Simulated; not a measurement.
The system is EuGe3Ir, space group I4mm.

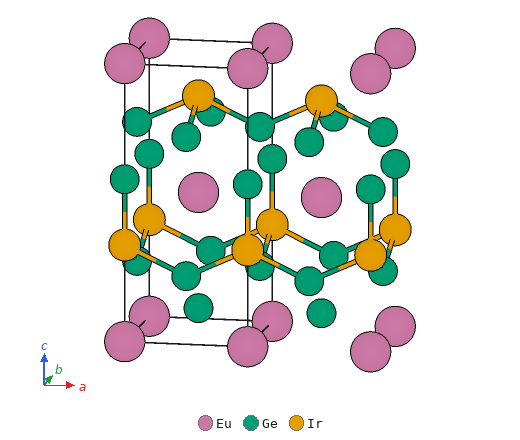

The structure (europium pink, germanium teal, iridium orange). 2×1×1 conventional cells are drawn. Some periodic images of atoms are drawn too.

The structure is tetragonal, space group I4mm (No. 107). The conventional cell has a = 4.472 Å, b = 4.472 Å, c = 10.135 Å, α = 90.00°, β = 90.00°, γ = 90.00°. Nearest to Eu lie 12 Ge at 3.28 to 3.42 Å and 5 Ir at 3.52 Å. Nearest to Ge lie 2 Ir at 2.47 Å and 6 Ge at 2.77 to 3.16 Å and 4 Eu at 3.34 to 3.42 Å. Ge has 1 Ir at 2.40 Å and 4 Ge at 2.77 Å and 4 Eu at 3.28 Å nearest. Nearest to Ir lie 5 Ge at 2.40 to 2.47 Å and 5 Eu at 3.52 Å. Farther neighbours are not listed.

```xyz
5
Lattice="-2.2362 2.2362 5.0674 2.2362 -2.2362 5.0674 2.2362 2.2362 -5.0674" Properties=species:S:1:pos:R:3 pbc="T T T"
Eu    0.0000    0.0000    0.0036
Ge    2.2362    0.0000    2.4838
Ge    0.0000    2.2362    2.4838
Ge    0.0000    0.0000    5.9226
Ir    0.0000    0.0000    3.5240
```

Method: PBE with U = 6 eV on Eu f; plane-wave spin-polarised DFT, collinear, default PAW files, self-consistent single point. Run with cutoff 420 eV, 10×10×10 k-mesh, Fermi-Dirac occupations, smearing width 0.1 eV, search for lower states off, initial order ferro +, supercell matrix ([1, 0, 0], [0, 1, 0], [0, 0, 1]), start orbitals atoms, starting moments 7 0 0 0 0 μB. The run is spin-polarised. Functional: PBE with U = 6 eV on Eu f. The cell is a computed entry of a database, at its computed volume; whether it is the phase that this substance takes at low temperature was not checked, so the results belong to this structure alone. The program's own search for lower states was off in the run that this rests on. The 4f shell is half filled, so it carries no orbital moment to first order.

Question: Give the site moment at this level of theory.

By Hund's rule a half-filled 4f shell holds seven parallel spins, so Eu carries about 7 μB. The site moments add up to 6.85 μB, near the cell's 6.98 μB; the rest lies between the atoms. Symmetry leaves 4 kinds of site among the 5 atoms, and equivalent atoms carry values of equal size. Of the site moment by atom, the largest in size is 6.91 μB, on Eu1.

Site moment by atom:

```
atom  site moment (μB)
 Eu1              6.91
 Ge2             -0.01
 Ge3             -0.01
 Ge4             -0.01
 Ir5             -0.03
```

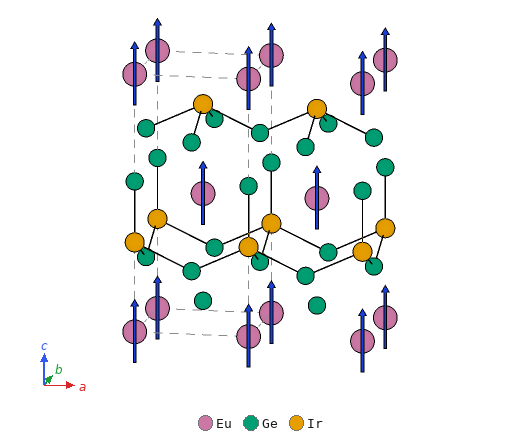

Site moment as arrows, the longest 6.91 μB. Up and down stand for the sign. Arrows give size and sign along the axis of quantisation, drawn up and down the page. 2×1×1 conventional cells are drawn.

Cost of the run (SCF, PBE+U, spin-polarised, EuGe3Ir, 5 atoms, k-mesh 10×10×10, cutoff 420 eV): 53 s of wall time on 4 threads of Arm Neoverse V2, shared host.

[Logs and program files are shortened in this print: banners, set-up blocks, solver, clock and traceback lines can be left out without a mark of their own.]

[Logs are printed without paths, hosts, clocks, repeated set-up lines and the standing remarks that a program may print on its own settings, such as how far it seeks lower states.]

[Hosts, paths, dates, database ids (printed as entryN), source tags and the programs' standing remarks are cut or masked in the printed files.]

[Where a cell is said to come from a database of computed structures, the database is the Materials Project.]
